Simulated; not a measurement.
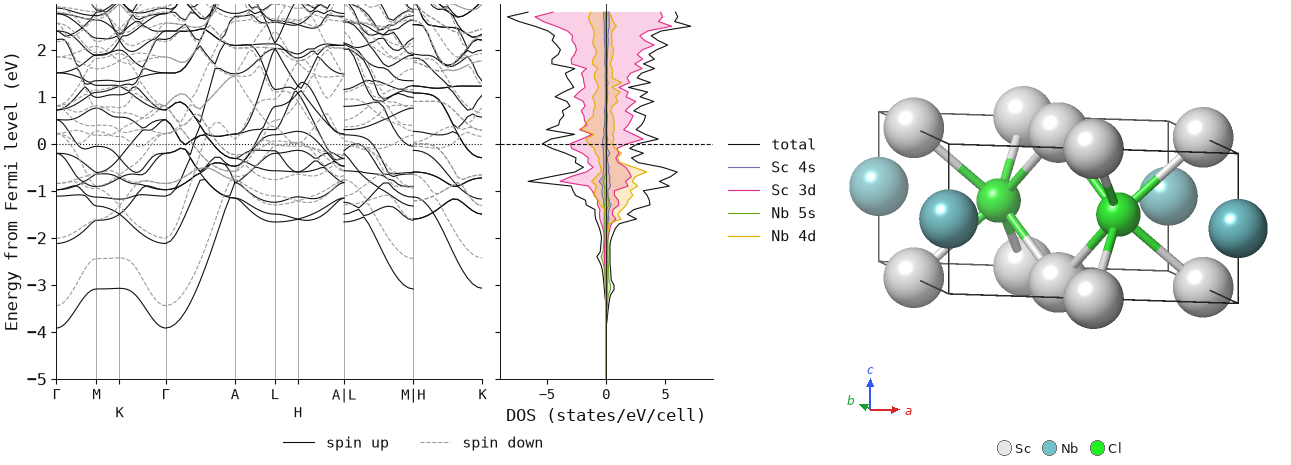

Band structure and density of states of Sc₃NbCl₂, space group P6/mmm, 6 atoms in the cell, beside the structure. Level of theory: DFT PBE, scalar-relativistic, plane waves, PAW, spin-polarised, 6×6×10 k mesh, 420 eV cutoff, Gaussian smearing of 0.1 eV. Energies are counted from the Fermi level. The partial curves are projected on Löwdin-orthogonalised atomic shells. Spin-down states are drawn negative.

A metal: bands cross the Fermi level along this path. At K the nearest levels lie 0.30 eV below and 0.15 eV above the Fermi level. The density of states at the Fermi level is about 7.2 per eV and cell (mean within 0.25 eV), or 1.2 per atom. By projected weight, the states within 0.3 eV of the Fermi level are Sc 3d (60 %) and Nb 4d (30 %).

The structure is an invented one, so it need not be a known or stable phase.

Cost: the run behind this (6 atoms in its input, 3 SCF iterations) needed 2 min (wall time) on one thread of Arm Neoverse V1, with a peak memory of 0.83 GiB. The host was shared with other jobs. The program was a development build.
